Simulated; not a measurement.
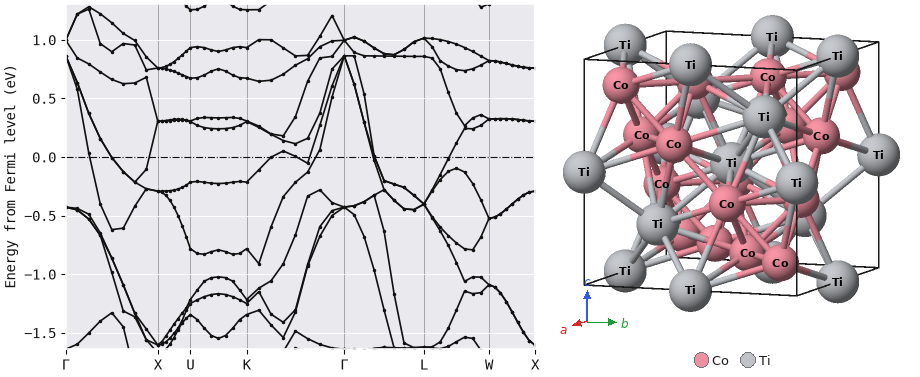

Describe the figure.

Band structure of TiCo2, space group Fd-3m (No. 227), 6 atoms in the cell, beside the structure. DFT with r2SCAN, PAW plane waves, Ueff = 6.25 eV on Co d; Ueff = 6.84 eV on Ti d, no spin polarisation, 9×9×9 k mesh, 500 eV cutoff, Fermi-Dirac smearing of 0.1 eV. Energies are counted from the Fermi level. The path runs straight from each named point to the next.

A metal: 3 bands cross the Fermi level along this path. Bands cross the Fermi level on Γ–X, K–Γ, Γ–L and L–W, and not on X–U, U–K and W–X. At Γ the nearest levels lie 0.43 eV below and 0.86 eV above the Fermi level.

The run has no spin polarisation, so a magnetic state may lie lower. The run may have settled in a state above the lowest, so this need not be the ground state.

Run time: the run behind this (6 atoms in its input) took 99 s of wall time on one thread (processor not recorded). The program was a development build.
